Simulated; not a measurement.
# GdRh₂: how its magnetic order melts

GdRh₂, cubic, space group Fd3̄m (No. 227), a = 7.531 Å. Exchange couplings were calculated with the LDA functional (a plane-wave cutoff of 420 eV and 8 × 8 × 8 k-points), in the ferromagnetic state. A classical Heisenberg model with these couplings (pairs out to 7.5 Å, 432 spins in a periodic cell) was then sampled by Monte Carlo. The order parameter is 1 when all spins follow the pattern of the state that the couplings come from.

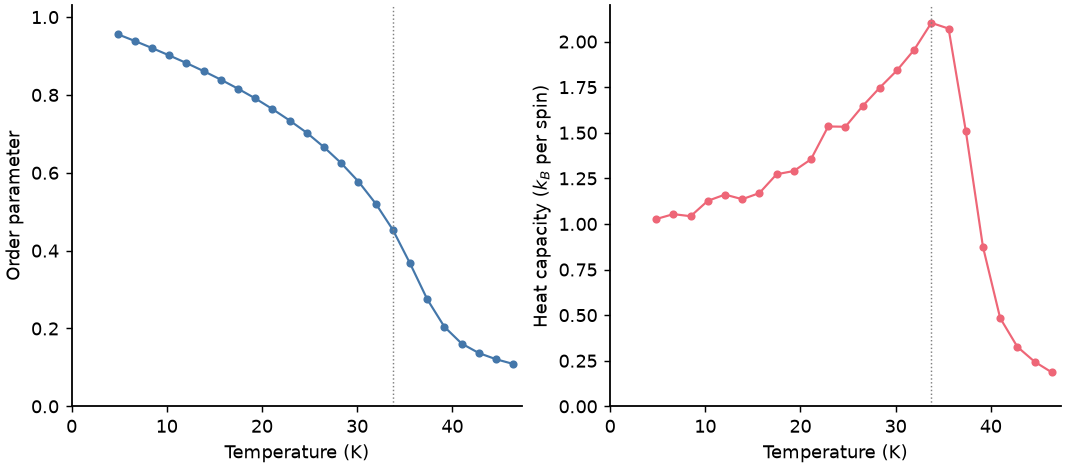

**Read the transition temperature off the plots.** The heat capacity is highest at 34 K, and the order parameter falls through one half at 33 K.

**Mean-field theory with the same couplings gives 40 K. How far is that from the simulation, and why?** It lies 20 % above the peak. Mean-field theory leaves out fluctuations; the small cell also moves the peak down by a few per cent.

Above the transition the order parameter doesn't drop to zero, because the cell holds only 432 spins. This is the order of the calculation; it isn't set against experiment here. The cell is a computed one from the Materials Project, not a measured one.

Cost of the run (SCF, exchange couplings and bands, from a saved state, LDA, spin-polarised, GdRh2, 6 atoms, k-mesh 8×8×8, cutoff 420 eV): 5.1 min of wall time on 4 threads of Intel Xeon Platinum 8488C (Sapphire Rapids), shared host. The earlier runs whose files it reads are not counted.
